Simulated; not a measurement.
# Neighbours in BaSn₅, shell by shell

BaSn₅ in the hexagonal space group P6/mmm, with a = 5.284 Å and c = 6.973 Å. Cell and atoms were relaxed with LDA.

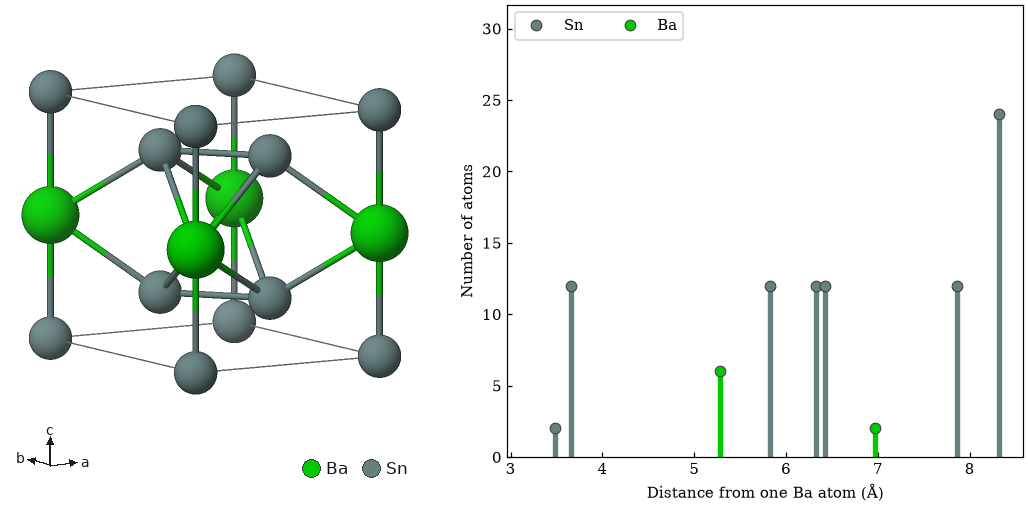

Counting outward from one Ba, the atoms come in shells: 2 Sn at 3.49 Å, 12 Sn at 3.65 Å, 6 Ba at 5.28 Å and 12 Sn at 5.82 Å. These are the distances at which a pair distribution function of the crystal peaks. The nearest other Ba atoms lie 5.28 Å away, 1.52 times as far as the first shell.

| distance (Å) | element | atoms |
| --- | --- | --- |
| 3.486 | Sn | 2 |
| 3.655 | Sn | 12 |
| 5.284 | Ba | 6 |
| 5.823 | Sn | 12 |
| 6.330 | Sn | 12 |
| 6.425 | Sn | 12 |
| 6.973 | Ba | 2 |
| 7.863 | Sn | 12 |
| 8.318 | Sn | 24 |

Cost of the run (cell relaxation, LDA, BaSn5, 6 atoms, k-mesh 12×12×6, cutoff 420 eV): 19 s of wall time on 8 threads of Arm Neoverse V2, shared host.
